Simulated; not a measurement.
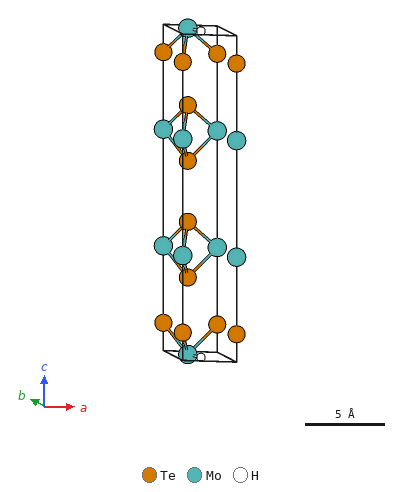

**Figure 1.** The input geometry (ball-and-stick view of the cell of the calculation, seen slightly off an axis).

Single-point calculation, with input and output: Mo3Te6H

System: Mo3Te6H (defect cell, 10 atoms in the cell).
Method: DFT PBE+D3(BJ), scalar-relativistic, plane waves, PAW, PAW set soft_1, no spin polarisation.

The structure derives from a Materials Project entry.

The input:
```yaml
crystal:
  lattice:
    - [3.4959407812, 0.0, 0.0]
    - [-1.7479703906, 3.0275735266, 0.0]
    - [0.0, 0.0, 21.3113513408]
  atoms:
    - { symbol: Te, position: [0.0, 0.0, 0.9147264527] }
    - { symbol: Te, position: [0.3333333333, 0.6666666667, 0.5934158068] }
    - { symbol: Te, position: [0.3333333333, 0.6666666667, 0.2359734255] }
    - { symbol: Te, position: [0.3333333333, 0.6666666667, 0.7640265745] }
    - { symbol: Te, position: [0.3333333333, 0.6666666667, 0.4065841932] }
    - { symbol: Te, position: [0.0, 0.0, 0.0852735473] }
    - { symbol: Mo, position: [0.0, 0.0, 0.6786881624] }
    - { symbol: Mo, position: [0.0, 0.0, 0.3213118376] }
    - { symbol: Mo, position: [0.3333333333, 0.6666666667, 0.0] }
    - { symbol: H, position: [0.4489328076, 0.3077997371, 0.0023330459] }
basis:
  ecutwfc: 420
kpoints:
  mp_grid: { grid: [9, 9, 1] }
hamiltonian:
  xc: pbe
  pseudopotentials: { kind: paw, paw: { folder: soft_1 } }
  dispersion: d3bj
scf:
  occupations: { method: gaussian, width: 0.05 }
output:
  forces: true
  stress: true
  eigenvalues: true
  write_density: true
  write_potential: true
  elf: true
  volumetric_format: npy
```

Run on 4 threads of Arm Neoverse V1, 24 GiB of memory available, shared host.

Launched with:
```bash
dft run input.yaml --threads 4 --pin off --max-ram 8192MiB --backend cpu --events-out ev --progress --plain --runs-dir out
```

What the program printed:
```
Engine: dft, aarch64-unknown-linux-gnu
Pseudopotentials: kind: paw
Pseudopotential: Te, paw, valence charge 16, recommended cutoff 420 eV (normal), [file]
Pseudopotential: Mo, paw, valence charge 14, recommended cutoff 420 eV (normal), [file]
Pseudopotential: H, paw, valence charge 1, recommended cutoff 420 eV (normal), [file]
Functional definition: PBE
  parameter kappa = 0.804
  parameter beta = 0.06672455060314922
  exchange = pbe_x(kappa = kappa, mu = beta*pi^2/3)
  correlation = pbe_c(beta = beta)
Crystal: 10 atoms, lattice volume = 225.564 Å³
Basis set: ecut = 420 eV, 4385 PW (Γ), exchange–correlation on 48×48×288 points (8 copies of the dense FFT grid, shifted against one another)
Bands: 84, of which v1, the nominal top of the filled ones, is band 70 counted from 1 (69 counted from 0)
Symmetry: 1 space group operations
Space group: P1 (ITA 1), of the structure as read, at distance tolerance 6.1e-5 Å
k-points: 41 of 81 (time reversal used)
Non-local potential: Te, projectors of the file, l = 0: 2, l = 1: 2, l = 2: 2, l = 3: 1
Non-local potential: Mo, projectors of the file, l = 0: 3, l = 1: 2, l = 2: 2, l = 3: 1
Non-local potential: H, projectors of the file, l = 0: 2, l = 1: 1
PAW form: soft (Blöchl's): semilocal exchange-correlation on the pseudo side does not see the compensation charge
PAW one-centre angular grid: Te, 590 points (default); XC on 64 Gauss nodes
PAW one-centre angular grid: Mo, 590 points (default); XC on 64 Gauss nodes
PAW one-centre angular grid: H, 110 points (default); XC on 64 Gauss nodes
Initial density: superposition of atomic densities (chi_scale 0.1, normalization cell, long waves kept (reshape's long-wave potential 0.09 eV rms))
Initial wavefunctions: pseudopotential atomic-orbital guess
Functional: x = pbe(κ = 0.804, μ = 0.2195149727645171), c = pbe(β = 0.06672455060314922)
SCF iter   1: F=—  HF=-56772.509105 eV  |F-HF|=—  |Δ(HF+E_count)|=         —  Δρ=5.70e-2  dr2=9.39e0  ethr=3.10e-3  ⟨swp⟩=7.1  Hψ=13342  notcnv=0  defer=4
preconditioner: auto → LDOS  [insulator: Δε(μ)=0.073 eV  Ē_g=7.880 eV  σ=0.050 eV  W_gap=0.59  n_scr=70 (ndim 8)  ℏωp=18.3 eV  f_vac=0.035  D(μ)=1.50/eV (n_scr^D=6)  ε∞_Penn≈6.4  β→1.0]
SCF iter   2: F=—  HF=-56779.330771 eV  |F-HF|=—  |Δ(HF+E_count)|=    6.82e0  Δρ=1.23e-1  dr2=8.38e1  ethr=3.10e-3  ⟨swp⟩=4.0  Hψ=8391  notcnv=0  defer=312  recentre
SCF iter   3: F=—  HF=-56770.477608 eV  |F-HF|=—  |Δ(HF+E_count)|=    8.85e0  Δρ=2.52e-2  dr2=1.81e0  ethr=3.10e-3  ⟨swp⟩=3.5  Hψ=7933  notcnv=0  defer=279
SCF iter   4: F=—  HF=-56770.113289 eV  |F-HF|=—  |Δ(HF+E_count)|=   3.64e-1  Δρ=4.50e-3  dr2=1.64e-1  ethr=1.30e-3  ⟨swp⟩=2.2  Hψ=5157  notcnv=0  defer=295
SCF iter   5: F=—  HF=-56770.100042 eV  |F-HF|=—  |Δ(HF+E_count)|=   1.32e-2  Δρ=2.64e-3  dr2=9.81e-2  ethr=1.18e-4  ⟨swp⟩=2.5  Hψ=4477  notcnv=0  defer=295
SCF iter   6: F=—  HF=-56770.091773 eV  |F-HF|=—  |Δ(HF+E_count)|=   8.27e-3  Δρ=7.73e-4  dr2=1.26e-3  ethr=7.06e-5  ⟨swp⟩=2.1  Hψ=4032  notcnv=0  defer=295
SCF iter   7: F=—  HF=-56770.092124 eV  |F-HF|=—  |Δ(HF+E_count)|=   3.51e-4  Δρ=3.71e-4  dr2=6.33e-4  ethr=9.03e-7  ⟨swp⟩=2.0  Hψ=4560  notcnv=0  defer=291
SCF iter   8: F=—  HF=-56770.092152 eV  |F-HF|=—  |Δ(HF+E_count)|=   2.87e-5  Δρ=1.85e-4  dr2=1.95e-4  ethr=4.55e-7  ⟨swp⟩=2.0  Hψ=3939  notcnv=0  defer=291
SCF iter   9: F=—  HF=-56770.092158 eV  |F-HF|=—  |Δ(HF+E_count)|=   6.01e-6  Δρ=7.24e-5  dr2=1.77e-5  ethr=1.41e-7  ⟨swp⟩=2.0  Hψ=3706  notcnv=0  defer=291
SCF iter  10: F=—  HF=-56770.092324 eV  |F-HF|=—  |Δ(HF+E_count)|=   1.66e-4  Δρ=2.86e-5  dr2=6.59e-6  ethr=1.27e-8  ⟨swp⟩=2.0  Hψ=4427  notcnv=0  defer=291
SCF iter  11: F=—  HF=-56770.092324 eV  |F-HF|=—  |Δ(HF+E_count)|=   9.32e-8  Δρ=1.68e-5  dr2=9.70e-7  ethr=4.74e-9  ⟨swp⟩=2.0  Hψ=3943  notcnv=0  defer=291
SCF iter  12: F=—  HF=-56770.092324 eV  |F-HF|=—  |Δ(HF+E_count)|=   2.12e-7  Δρ=6.35e-6  dr2=1.23e-7  ethr=6.98e-10  ⟨swp⟩=2.0  Hψ=4153  notcnv=0  defer=291
SCF iter  13: F=-56770.092324 eV  HF=-56770.092325 eV  |F-HF|=5.77e-8  |Δ(HF+E_count)|=   6.10e-8  Δρ=3.61e-6  dr2=7.77e-8  ethr=7.19e-11  ⟨swp⟩=16.4  Hψ=24285  notcnv=0
SCF 1 converged in 13 iterations: F = -56770.092324 eV  dr2 = 7.77e-8
  greatest PAW one-centre occupation: 0.999 electrons in one spin orbital (limit 2), on the Mo atom at site 8 (counted from 0), in its partial waves of l = 0
```

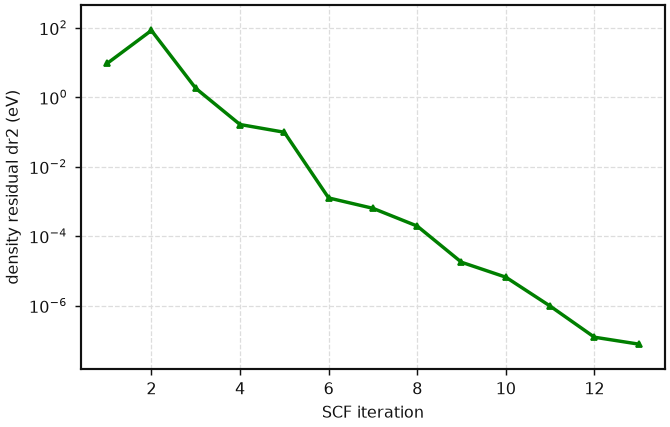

**Figure 2.** Convergence of the self-consistent field: density residual dr2 against the SCF iteration. The residual comes down, with one marked jump up, by a factor of about 9, at step 2.

```
SCF converged after 13 iterations
Free energy (F): -56770.092324 eV
Harris-Foulkes:  -56770.092325 eV  (|F-HF|=5.77e-8)
Internal energy: -56770.089942 eV  (E = F + TS)
E sigma→0 (E₀):  -56770.091133 eV
Entropy (-TS):   -0.002383 eV (-0.238 meV/atom)
Fermi energy:    13.071894 eV
--- Per-component energies (eV) ---
  E_band       = -1712.659832
  E_kinetic    = 2328.780529
  E_local      = -14399.223262  (includes V_loc(G=0)·N_el)
  E_nonlocal   = 849.328278
  E_hartree    = 6830.464640
  E_xc         = -1276.576784
  E_vxc        = -1288.252846  (∫ρ·V_xc dr)
  E_paw        = -37669.388774  (= ΣΔE_a)
  E_vpaw       = -2864.204634  (= ΣTr[D̂ρ^β])
  E_aug_tail   = -0.000342  (compensation charges beyond the density's cutoff)
  E_ewald      = -13428.478470
  E_disp       = -4.995755  (pairwise vdW)
  E_smearing   = -0.002383  (= −TS)
  E_closure    = -0.000000  (closes the sum)
  Σ components = -56770.092324   (vs F -56770.092324, Δ=0.00e0)
--- Forces (eV/Å), atoms counted from 1 ---
  atom   1  Te    -0.40744413    -0.02890516    -1.14532532
  atom   2  Te    -0.00370135    -0.00247779    -0.00989934
  atom   3  Te     0.00054619     0.00071483    -0.02129257
  atom   4  Te     0.00001813    -0.00034471     0.02070559
  atom   5  Te    -0.00380103    -0.00237302     0.01133213
  atom   6  Te    -0.48630832    -0.06695921     1.20417612
  atom   7  Mo     0.00741722     0.00127709     0.00712258
  atom   8  Mo     0.00745790     0.00145007    -0.01012572
  atom   9  Mo    -1.97601559     2.19268322    -0.01651590
  atom  10  H      2.86182274    -2.09505487    -0.04017191
  max |Σ_I F_I| component: 1.05e-5 eV/Å
--- Stress (GPa, compression-positive) ---
        3.443290      -2.101996       0.001083
       -2.101996       3.953862      -0.118267
        0.001083      -0.118267       2.906006
  P = ⅓ Tr σ = 3.4344 GPa (34.344 kbar)
--- Band table (eV; the first three rows and the last of 41) ---
  k-point 0: bands = ["-48.3232", "-48.2178", "-48.2075", "-24.4815", "-24.4699", "-24.4525", "-24.4479", "-24.4387", "-24.4131", "-24.4098", "-24.4081", "-24.3892", "-24.3835", "-24.1539", "-24.1538", "-24.1424", "-24.1423", "-24.1103", "-24.1102", "-24.1009", "-24.1008", "-24.0914", "-24.0910", "-24.0800", "-24.0797", "-24.0745", "-24.0630", "-24.0403", "-24.0402", "-24.0310", "-24.0309", "-24.0195", "-24.0101", "-22.5829", "-22.4553", "-22.3939", "-22.3835", "-22.3758", "-22.2247", "-22.2184", "-22.2144", "-22.2081", "-1.0863", "-0.4016", "-0.3533", "0.1631", "0.5227", "0.7160", "4.7909", "7.0949", "7.2873", "8.7828", "9.6212", "10.1198", "10.2698", "10.8270", "10.8278", "10.8383", "10.8391", "11.1957", "11.2994", "11.3410", "11.6040", "11.6068", "11.6170", "11.6195", "11.8425", "12.4202", "12.4315", "14.9691", "15.1724", "15.2365", "15.4216", "15.5924", "15.6273", "15.6460", "15.6499", "15.8608", "15.8929", "15.9444", "15.9460", "16.5425", "18.2148", "18.8210"]
  k-point 1: bands = ["-48.3217", "-48.2167", "-48.2063", "-24.4807", "-24.4677", "-24.4532", "-24.4462", "-24.4391", "-24.4140", "-24.4099", "-24.4085", "-24.3902", "-24.3825", "-24.1540", "-24.1510", "-24.1425", "-24.1395", "-24.1106", "-24.1078", "-24.1013", "-24.0983", "-24.0936", "-24.0914", "-24.0821", "-24.0801", "-24.0733", "-24.0618", "-24.0425", "-24.0408", "-24.0332", "-24.0316", "-24.0182", "-24.0088", "-22.6029", "-22.4473", "-22.3854", "-22.3836", "-22.3750", "-22.2385", "-22.2283", "-22.2253", "-22.2149", "-0.8939", "-0.2299", "-0.1761", "0.2976", "0.6505", "0.8346", "5.0143", "7.2778", "7.4599", "8.7681", "9.5102", "9.8803", "10.1163", "10.4417", "10.4586", "10.7699", "10.9709", "10.9815", "11.0699", "11.3122", "11.3400", "11.3794", "11.3937", "11.5086", "12.1426", "12.2676", "12.3721", "14.5362", "14.6900", "14.8357", "14.9068", "15.0355", "15.0544", "15.1866", "15.2614", "15.5100", "15.6201", "15.7261", "15.8108", "17.1044", "18.6119", "19.5184"]
  k-point 2: bands = ["-48.3179", "-48.2137", "-48.2034", "-24.4803", "-24.4620", "-24.4556", "-24.4449", "-24.4361", "-24.4169", "-24.4116", "-24.4066", "-24.3923", "-24.3797", "-24.1551", "-24.1439", "-24.1436", "-24.1324", "-24.1121", "-24.1028", "-24.1024", "-24.0981", "-24.0925", "-24.0915", "-24.0866", "-24.0806", "-24.0703", "-24.0588", "-24.0473", "-24.0423", "-24.0380", "-24.0330", "-24.0150", "-24.0055", "-22.6553", "-22.4271", "-22.4011", "-22.3641", "-22.3537", "-22.2820", "-22.2718", "-22.2341", "-22.2237", "-0.3494", "0.2529", "0.3251", "0.6816", "1.0109", "1.1680", "5.6352", "7.6830", "7.8594", "8.3241", "9.1181", "9.3626", "9.4668", "9.5492", "9.8003", "10.0879", "10.5408", "10.8903", "10.9079", "10.9172", "11.0071", "11.2492", "11.3586", "11.3745", "11.6150", "11.7686", "11.8555", "13.5929", "13.9799", "14.1011", "14.1580", "14.5525", "14.6889", "14.7988", "14.8124", "15.0676", "15.5976", "15.9227", "16.0823", "17.5455", "18.7296", "18.9363"]
  k-point 40: bands = ["-48.3130", "-48.2086", "-48.1983", "-24.4721", "-24.4654", "-24.4566", "-24.4413", "-24.4357", "-24.4219", "-24.4125", "-24.4026", "-24.3921", "-24.3745", "-24.1581", "-24.1467", "-24.1341", "-24.1226", "-24.1150", "-24.1049", "-24.1033", "-24.0979", "-24.0924", "-24.0869", "-24.0867", "-24.0773", "-24.0659", "-24.0545", "-24.0523", "-24.0453", "-24.0428", "-24.0360", "-24.0096", "-24.0001", "-22.6353", "-22.5006", "-22.3920", "-22.3521", "-22.3417", "-22.3283", "-22.3179", "-22.2525", "-22.2423", "0.8117", "1.3341", "1.4631", "1.5977", "1.8064", "1.9063", "4.9591", "7.4546", "7.4835", "7.6789", "7.6954", "8.1212", "8.1697", "8.8979", "9.0380", "9.5692", "9.6055", "9.9258", "10.0114", "10.5455", "10.6636", "10.7984", "10.9248", "11.1519", "11.2595", "12.0428", "12.1086", "13.1302", "13.6811", "13.8980", "14.0176", "14.1737", "14.2229", "14.6995", "14.9962", "15.3993", "15.4522", "15.7410", "16.5190", "16.5814", "17.4018", "17.8181"]
```

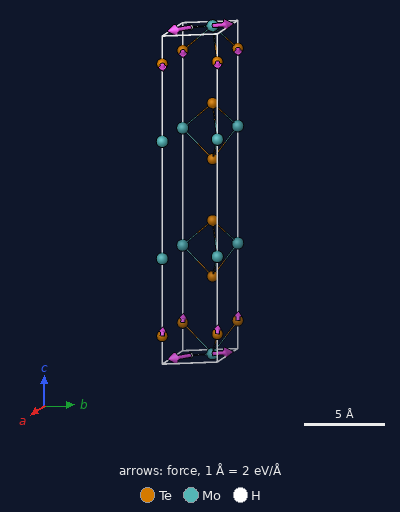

**Figure 3.** Forces on the atoms as pink arrows (ball-and-stick view of the cell of the calculation, seen slightly off an axis); the smallest are left out. The largest act on H10 (3.55 eV/Å); Mo9 (2.95 eV/Å); Te6 (1.30 eV/Å); Te1 (1.22 eV/Å). Atoms are counted from 1 in the order of the input and aren't labelled in the picture. The geometry is not a stationary point of this energy.

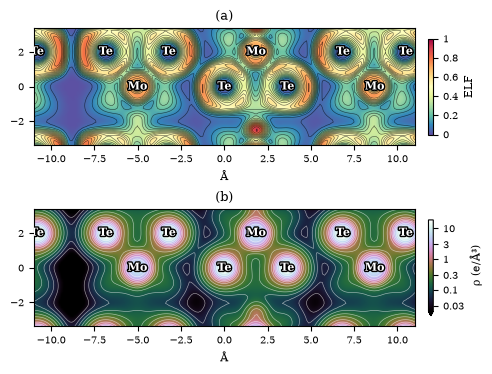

**Figure 4.** (a) electron localisation function; (b) valence pseudo-density on the (110) plane of the calculation cell. Atoms in the plane: Te and Mo. Te–Mo (2.72 Å): ρ is about 0.45 e/Å³ halfway; the ELF is about 0.55 at the midpoint. Away from the nuclei the density in this plane falls to 0.008 e/Å³ at its lowest. The strong features right at Mo lie inside the PAW spheres (semicore, d or f shells) and say nothing about bonding. In a PAW calculation such maps are meaningful between the atoms, not at the nuclei.

Summary:

```tsv
quantity	value
outcome	converged
electrons treated	139
free energy	−56770.0923 eV
Fermi energy	13.072 eV
gap on the k-point mesh	none (metallic)
pressure	3.43 GPa
largest force (length of the vector)	3.547 eV/Å
wall time	36 s (CPU time 2.3 min)
peak memory	0.98 GiB
```
